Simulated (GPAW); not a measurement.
# A spectrum of BaTe on a coarse and a fine mesh

BaTe (space group Fm3̄m, No. 225), with a = 6.820 Å. Two runs with PBE in GPAW differ in the mesh of k-points. The plot shows ε₂, with Lorentzian lines of 0.30 eV full width. The finer run also keeps more bands (69 against 47), which lie too high to show in the plot.

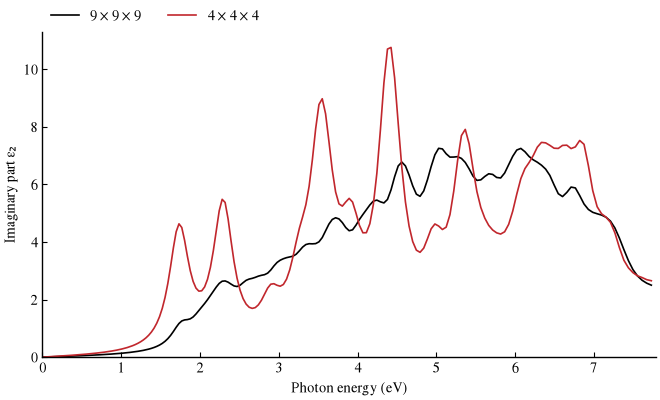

The two curves differ by up to 49 % of the tallest peak. The coarse mesh has peaks at 1.7, 2.3, 3.5 and 4.4 eV where the fine one gives less than two thirds of the height. With few points each transition shows as a line of its own, so such peaks belong largely to the sampling, not to the crystal. The finer curve still shows ripples too, so it isn't settled either.

Unless a measurement is named, the values are calculated.

Wall times in the study that this comes from, which may hold more runs than are used here (GPAW, PBE, BaTe, 2 atoms, cutoff 500 eV), all on 1 thread of Arm Neoverse V2, shared host:

| run | k-mesh | local-field cutoff | wall time |
| --- | --- | --- | --- |
| SCF | 6×6×6 | – | 4.6 s |
| states at fixed density | 9×9×9 | – | 2.4 min |
| dielectric function | 9×9×9 | 60 eV | 11 s |
| states at fixed density | 4×4×4 | – | 21 s |
| dielectric function | 4×4×4 | 60 eV | 3.4 s |

Each time is that of one step. Some steps read the files of earlier runs, which need not all be listed here.
